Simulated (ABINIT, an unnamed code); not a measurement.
# RbCl (Fm-3m): bands and cutoff in G0W0 with ABINIT

Wanted: a converged G0W0 gap of RbCl (Fm-3m), or an estimate of the limit.

Calculated with ABINIT 10.8.3; PBE and many-body steps on it, plane waves.

## Step 1: Starting point

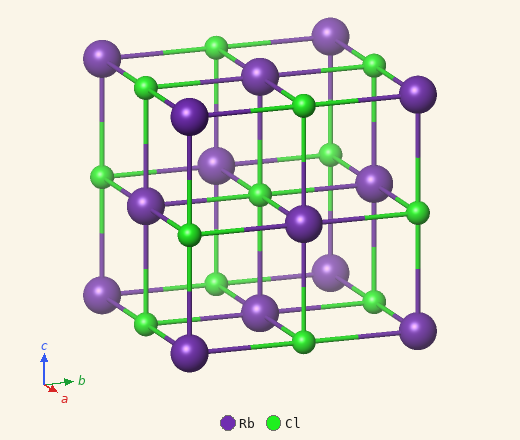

Start, viewed slightly off an axis; rubidium purple, chlorine green. This picture shows the conventional cell, with its axes. Some periodic images of atoms are drawn too.

The cell and positions come from the Crystallography Open Database and are kept as given unless a step says otherwise.

## Step 2: Empty states on the mesh, 4×4×4 mesh, 1309 bands

This step: ABINIT 10.8.3; DFT, PBE, plane waves, norm-conserving pseudopotentials.

The sums over transitions need many empty states on a uniform mesh; this step solves for them.

run.abi reads:

```
acell 3*1.0 Angstrom
rprim 
  0.000000000000 3.289500000000 3.289500000000
  3.289500000000 0.000000000000 3.289500000000
  3.289500000000 3.289500000000 -0.000000000000
ntypat 2
znucl 37 17
natom 2
typat 1 2
xred 
  0.000000000000 0.000000000000 0.000000000000
  0.500000000000 0.500000000000 0.500000000000
pp_dirpath "pseudos"
pseudos "Rb.upf, Cl.upf"
ecut 25
ngkpt 4 4 4
nshiftk 1
shiftk 0 0 0
kptopt 1
chksymbreak 0
irdden 1
istwfk *1
nband 1309
prtvol 0
optdriver 6
gwr_task "HDIAGO"
paral_kgb 0
occopt 1
indata_prefix "in"
outdata_prefix "out"
tmpdata_prefix "tmp"
```

Run with:

```console
$ OMP_NUM_THREADS=1 mpirun -n 4 abinit run.abi > log
```

What it wrote:

```text
.Version 10.8.3 of ABINIT. v10.8.2 released Aug 2026.

 Symmetries : space group Fm -3 m (#225); Bravais cF (face-center cubic)
[... echo of the input left out ...]
== DATASET  1 ==================================================================
-   mpi_nproc: 4, omp_nthreads: 1 (-1 if OMP is not activated)

--- !DatasetInfo
iteration_state: {dtset: 1, }
dimensions: {natom: 2, nkpt: 8, mband: 1309, nsppol: 1, nspinor: 1, nspden: 1, mpw: 2884, }
cutoff_energies: {ecut:  25.0, pawecutdg:  -1.0, }
[...]
Direct band gap semiconductor
 Fundamental gap:     5.003 (eV)
   VBM:    -1.409 (eV) at k: [ 0.0000E+00,  0.0000E+00,  0.0000E+00]
   CBM:     3.594 (eV) at k: [ 0.0000E+00,  0.0000E+00,  0.0000E+00]
 Direct gap:         5.003 (eV) at k: [ 0.0000E+00,  0.0000E+00,  0.0000E+00]

== END DATASET(S) ==============================================================
================================================================================

 -outvars: echo values of variables after computation  --------
           etotal      0.0000000000E+00
            nband        1309
             nkpt           8
          spgroup         225
 [... the other variables as echoed above ...]

 Calculation completed.
```

The job ended after 35 s (4 MPI ranks of Intel Xeon Platinum 8488C (Sapphire Rapids), shared host; peak memory 2.2 GiB; 2.3 min of CPU time).

This step gave:

| Property | Result |
| --- | --- |
| gap | 5.003 eV |
| k of the valence top | 0, 0, 0 |
| k of the conduction bottom | 0, 0, 0 |
| least direct gap | 5.003 eV |
| k points computed | 8 |
| lowest point of the top converged band, above the valence top | 393.1844 eV |

On this mesh the gap is 5.003 eV.

The density comes from a self-consistent run that is not shown.

## Step 3: Screening, 4×4×4 mesh, 169 bands, screening to 152.4 eV

The RPA dielectric matrix is built and inverted for each q.

This step: RPA screening on PBE, plane waves, norm-conserving pseudopotentials.

run.abi, as its differences from that of step 2:

```diff
@@ -20,10 +20,11 @@
 chksymbreak 0
-irdden 1
 istwfk *1
-nband 1309
-prtvol 0
-optdriver 6
-gwr_task "HDIAGO"
-paral_kgb 0
 occopt 1
+irdwfk 1
+optdriver 3
+nband 169
+ecuteps 5.6
+inclvkb 2
+awtr 1
+symchi 1
 indata_prefix "in"
```

What it wrote:

```text
.Version 10.8.3 of ABINIT. v10.8.2 released Aug 2026.

 Symmetries : space group Fm -3 m (#225); Bravais cF (face-center cubic)
[... echo of the input left out ...]
== DATASET  1 ==================================================================
-   mpi_nproc: 4, omp_nthreads: 1 (-1 if OMP is not activated)

--- !DatasetInfo
iteration_state: {dtset: 1, }
dimensions: {natom: 2, nkpt: 8, mband: 169, nsppol: 1, nspinor: 1, nspden: 1, mpw: 2884, }
cutoff_energies: {ecut:  25.0, pawecutdg:  -1.0, }
electrons: {nelect:   1.60000000E+01, charge:   0.00000000E+00, occopt:   1.00000000E+00, tsmear:   1.00000000E-02, }

 SCREENING: Calculation of the susceptibility and dielectric matrices

 Based on a program developped by R.W. Godby, V. Olevano, G. Onida, and L. Reining.
 Incorporated in ABINIT by V. Olevano, G.-M. Rignanese, and M. Torrent.
.Using double precision arithmetic ; gwpc =  8

[... cell and pseudopotentials left out ...]
--------------------------------------------------------------------------------

 ==== K-mesh for the wavefunctions ====
 Number of points in the irreducible wedge :     8
[... list of points left out ...]
 Together with 48 symmetry operations and time-reversal symmetry
 yields    64 points in the full Brillouin Zone.

 ==== Q-mesh for the screening function ====
 Number of points in the irreducible wedge :     8
[... list of points left out ...]
 Together with 48 symmetry operations and time-reversal symmetry
 yields    64 points in the full Brillouin Zone.

 setmesh: FFT mesh size selected  =    30x   30x   30
          total number of points  =        27000

 vcoul_init : cutoff-mode = AUXILIARY_FUNCTION
 q-points for optical limit:   1
     1)      0.000010    0.000020    0.000030

- screening: taking advantage of time-reversal symmetry
- Maximum band index for partially occupied states nbvw = 8
- Remaining bands to be divided among processors   nbcw = 161
- Number of bands treated by each node ~40

 Number of electrons calculated from density =   16.0000; Expected =   16.0000
 average of density, n =  0.033305
 r_s =    1.9281
 omega_plasma =   17.6038 [eV]

 calculating chi0 at frequencies [eV] :
  1    0.000000E+00    0.000000E+00
  2    0.000000E+00    1.760384E+01

--------------------------------------------------------------------------------
  q-point number  1        q = ( 0.000000, 0.000000, 0.000000) [r.l.u.]
--------------------------------------------------------------------------------
[... chi0 elements left out ...]
 For q-point:  0.000010 0.000020 0.000030
  dielectric constant =   2.1896
  dielectric constant without local fields =   2.6005

  Average fulfillment of the sum rule on Im[epsilon] for q-point    1 :     84.92  [%]
[... wings left out ...]
  q-point number  2        q = ( 0.250000, 0.000000, 0.000000) [r.l.u.]
--------------------------------------------------------------------------------
[... chi0 elements left out ...]
  Average fulfillment of the sum rule on Im[epsilon] for q-point    2 :     89.83  [%]

 [... 6 further q-points ...]
```

Wall time 32 s (4 MPI ranks); peak memory 1.1 GiB; 2.1 min of CPU time.

This step gave:

| Property | Result |
| --- | --- |
| ε∞ with local fields, on this mesh, along the program's q direction | 2.190 |
| the same without local fields | 2.600 |
| plasma frequency | 17.60 eV |
| plane waves in the screening matrix | 307 |

Local fields lower ε∞ by 16 %.

## Step 4: 169 bands, 152.4 eV

The self-energy is evaluated for the states that the input lists, and the levels follow from it, in one-shot runs by the linearised quasiparticle equation.

This step: G0W0 on PBE, plane waves, norm-conserving pseudopotentials.

run.abi, as its differences from that of step 3:

```diff
@@ -23,8 +23,15 @@
 irdwfk 1
-optdriver 3
+optdriver 4
 nband 169
+gwcalctyp 0
+ecutsigx 25
+symsigma 1
+nkptgw 1
+kptgw 
+  0.0000000000 0.0000000000 0.0000000000
+bdgw 
+  6 12
 ecuteps 5.6
-inclvkb 2
-awtr 1
-symchi 1
+irdscr 1
+ppmodel 1
 indata_prefix "in"
```

What it wrote:

```text
.Version 10.8.3 of ABINIT. v10.8.2 released Aug 2026.

 Symmetries : space group Fm -3 m (#225); Bravais cF (face-center cubic)
[... echo of the input left out ...]
== DATASET  1 ==================================================================
-   mpi_nproc: 4, omp_nthreads: 1 (-1 if OMP is not activated)

--- !DatasetInfo
iteration_state: {dtset: 1, }
dimensions: {natom: 2, nkpt: 8, mband: 169, nsppol: 1, nspinor: 1, nspden: 1, mpw: 2884, }
cutoff_energies: {ecut:  25.0, pawecutdg:  -1.0, }
electrons: {nelect:   1.60000000E+01, charge:   0.00000000E+00, occopt:   1.00000000E+00, tsmear:   1.00000000E-02, }

 SIGMA: Calculation of the GW corrections

 Based on a program developped by R.W. Godby, V. Olevano, G. Onida, and L. Reining.
 Incorporated in ABINIT by V. Olevano, G.-M. Rignanese, and M. Torrent.
.Using double precision arithmetic ; gwpc =  8

[... cell and pseudopotentials left out ...]
--------------------------------------------------------------------------------

 ==== K-mesh for the wavefunctions ====
 Number of points in the irreducible wedge :     8
[... list of points left out ...]
 Together with 48 symmetry operations and time-reversal symmetry
 yields    64 points in the full Brillouin Zone.

 ==== Q-mesh for screening function ====
 Number of points in the irreducible wedge :     8
[... list of points left out ...]
 Together with 48 symmetry operations and time-reversal symmetry
 yields    64 points in the full Brillouin Zone.

 vcoul_init : cutoff-mode = AUXILIARY_FUNCTION
 q-points for optical limit:   1
     1)      0.000010    0.000020    0.000030
 setmesh: FFT mesh size selected  =    40x   40x   40
          total number of points  =        64000

 Number of electrons calculated from density =   16.0000; Expected =   16.0000
 average of density, n =  0.033305
 r_s =    1.9281
 omega_plasma =   17.6038 [eV]

 === KS Band Gaps ===
  >>>> For spin  1
   Minimum direct gap =   5.0027 [eV], located at k-point      :   0.0000  0.0000  0.0000
   Fundamental gap    =   5.0027 [eV], Top of valence bands at :   0.0000  0.0000  0.0000
                                       Bottom of conduction at :   0.0000  0.0000  0.0000
 SIGMA fundamental parameters:
 PLASMON POLE MODEL  1
 number of plane-waves for SigmaX                 2837
 number of plane-waves for SigmaC and W            307
 number of plane-waves for wavefunctions          2837
 number of bands                                   169
 number of independent spin polarizations            1
 number of spinorial components                      1
 number of k-points in IBZ                           8
 number of q-points in IBZ                           8
 number of symmetry operations                      48
 number of k-points in BZ                           64
 number of q-points in BZ                           64
 number of frequencies for dSigma/dE                 9
 frequency step for dSigma/dE [eV]                0.25
 number of omega for Sigma on real axis              0
 max omega for Sigma on real axis  [eV]           0.00
 zcut for avoiding poles [eV]                     0.10

 EPSILON^-1 parameters (SCR file):
 dimension of the eps^-1 matrix on file            307
 dimension of the eps^-1 matrix used               307
 number of plane-waves for wavefunctions          2837
 number of bands                                   169
 number of q-points in IBZ                           8
 number of frequencies                               2
 number of real frequencies                          1
 number of imag frequencies                          1

 matrix elements of self-energy operator (all in [eV])

 Perturbative Calculation

--- !SelfEnergy_ee
iteration_state: {dtset: 1, }
kpoint     : [   0.000,    0.000,    0.000, ]
spin       : 1
KS_gap     :    5.003
QP_gap     :    7.773
Delta_QP_KS:    2.770
data: !SigmaeeData |
     Band     E0 <VxcDFT>   SigX SigC(E0)      Z dSigC/dE  Sig(E)    E-E0       E
        6  -1.409 -14.024 -18.548   1.920   0.806  -0.240 -16.124  -2.099  -3.508
        7  -1.409 -14.024 -18.548   1.920   0.806  -0.240 -16.124  -2.099  -3.508
        8  -1.409 -14.024 -18.548   1.920   0.806  -0.240 -16.124  -2.099  -3.508
        9   3.594  -6.590  -3.001  -2.823   0.875  -0.143  -5.919   0.671   4.264
       10   6.578  -7.734  -3.429  -2.862   0.872  -0.147  -6.476   1.258   7.836
       11   6.578  -7.734  -3.429  -2.862   0.872  -0.147  -6.476   1.258   7.836
       12   6.578  -7.734  -3.429  -2.862   0.872  -0.147  -6.476   1.258   7.836

== END DATASET(S) ==============================================================
================================================================================

 -outvars: echo values of variables after computation  --------
           etotal      0.0000000000E+00
            nband         169
             nkpt           8
          spgroup         225
 [... the other variables as echoed above ...]

 Calculation completed.
```

Elapsed: 12 s, on 4 MPI ranks; peak memory 1 GiB; 46 s of CPU time.

This step gave:

* G0W0 gap on the points computed: 7.772 eV
* starting gap on the mesh: 5.003 eV
* k of the valence top: 0, 0, 0
* k of the conduction bottom: 0, 0, 0
* Z at the valence top: 0.806
* Z at the conduction bottom: 0.875
* least direct G0W0 gap on the computed points: 7.772 eV

The gap on the mesh goes from 5.00 eV to 7.77 eV, a correction of +2.77 eV.

## Step 5: Screening, 4×4×4 mesh, 535 bands, screening to 283 eV

This step: RPA screening on PBE, plane waves, norm-conserving pseudopotentials.

run.abi, as its differences from that of step 4:

```diff
@@ -23,15 +23,8 @@
 irdwfk 1
-optdriver 4
-nband 169
-gwcalctyp 0
-ecutsigx 25
-symsigma 1
-nkptgw 1
-kptgw 
-  0.0000000000 0.0000000000 0.0000000000
-bdgw 
-  6 12
-ecuteps 5.6
-irdscr 1
-ppmodel 1
+optdriver 3
+nband 535
+ecuteps 10.4
+inclvkb 2
+awtr 1
+symchi 1
 indata_prefix "in"
```

What it wrote:

```text
.Version 10.8.3 of ABINIT. v10.8.2 released Aug 2026.

 Symmetries : space group Fm -3 m (#225); Bravais cF (face-center cubic)
[... echo of the input left out ...]
== DATASET  1 ==================================================================
-   mpi_nproc: 4, omp_nthreads: 1 (-1 if OMP is not activated)

--- !DatasetInfo
iteration_state: {dtset: 1, }
dimensions: {natom: 2, nkpt: 8, mband: 535, nsppol: 1, nspinor: 1, nspden: 1, mpw: 2884, }
cutoff_energies: {ecut:  25.0, pawecutdg:  -1.0, }
electrons: {nelect:   1.60000000E+01, charge:   0.00000000E+00, occopt:   1.00000000E+00, tsmear:   1.00000000E-02, }

 SCREENING: Calculation of the susceptibility and dielectric matrices

 Based on a program developped by R.W. Godby, V. Olevano, G. Onida, and L. Reining.
 Incorporated in ABINIT by V. Olevano, G.-M. Rignanese, and M. Torrent.
.Using double precision arithmetic ; gwpc =  8

[... cell and pseudopotentials left out ...]
--------------------------------------------------------------------------------

 ==== K-mesh for the wavefunctions ====
 Number of points in the irreducible wedge :     8
[... list of points left out ...]
 Together with 48 symmetry operations and time-reversal symmetry
 yields    64 points in the full Brillouin Zone.

 ==== Q-mesh for the screening function ====
 Number of points in the irreducible wedge :     8
[... list of points left out ...]
 Together with 48 symmetry operations and time-reversal symmetry
 yields    64 points in the full Brillouin Zone.

 setmesh: FFT mesh size selected  =    36x   36x   36
          total number of points  =        46656

 vcoul_init : cutoff-mode = AUXILIARY_FUNCTION
 q-points for optical limit:   1
     1)      0.000010    0.000020    0.000030

- screening: taking advantage of time-reversal symmetry
- Maximum band index for partially occupied states nbvw = 8
- Remaining bands to be divided among processors   nbcw = 527
- Number of bands treated by each node ~131

 Number of electrons calculated from density =   16.0000; Expected =   16.0000
 average of density, n =  0.033305
 r_s =    1.9281
 omega_plasma =   17.6038 [eV]

 calculating chi0 at frequencies [eV] :
  1    0.000000E+00    0.000000E+00
  2    0.000000E+00    1.760384E+01

--------------------------------------------------------------------------------
  q-point number  1        q = ( 0.000000, 0.000000, 0.000000) [r.l.u.]
--------------------------------------------------------------------------------
[... chi0 elements left out ...]
 For q-point:  0.000010 0.000020 0.000030
  dielectric constant =   2.1892
  dielectric constant without local fields =   2.6010

  Average fulfillment of the sum rule on Im[epsilon] for q-point    1 :     94.98  [%]
[... wings left out ...]
  q-point number  2        q = ( 0.250000, 0.000000, 0.000000) [r.l.u.]
--------------------------------------------------------------------------------
[... chi0 elements left out ...]
  Average fulfillment of the sum rule on Im[epsilon] for q-point    2 :     95.81  [%]

 [... 6 further q-points ...]
```

Wall time 4.9 min (4 MPI ranks); peak memory 4 GiB.

This step gave:

```yaml
eps_infinity_with_local_fields_on_this_mesh_along_the_program_s_q_direction: 2.189
the_same_without_local_fields: 2.601
plasma_frequency: 17.60 eV
plane_waves_in_the_screening_matrix: 749
```

(Part 1 of 2 ends here.)

[Paths, hosts, dates, memory and timing lines, banners, echoed tables and standing remarks are left out of the program output.]

[Logs are printed without paths, hosts, clocks, repeated set-up lines and the standing remarks that a program may print on its own settings, such as how far it seeks lower states.]

[Runs of the session that timed out or met a known fault of the program may be left out.]

[Hosts, paths, dates, database ids (printed as entryN), source tags and the programs' standing remarks are cut or masked in the printed files.]

[G0W0 gaps are taken among the corrected bands and points alone; a level outside them can change the order at an edge.]

[Where the unnamed code stands beside ABINIT at settings called matched, ABINIT's density can come from a denser mesh and the files from another edition; pairs whose starting gaps differed by over 0.03 eV were left out, so agreement reads better than it is.]
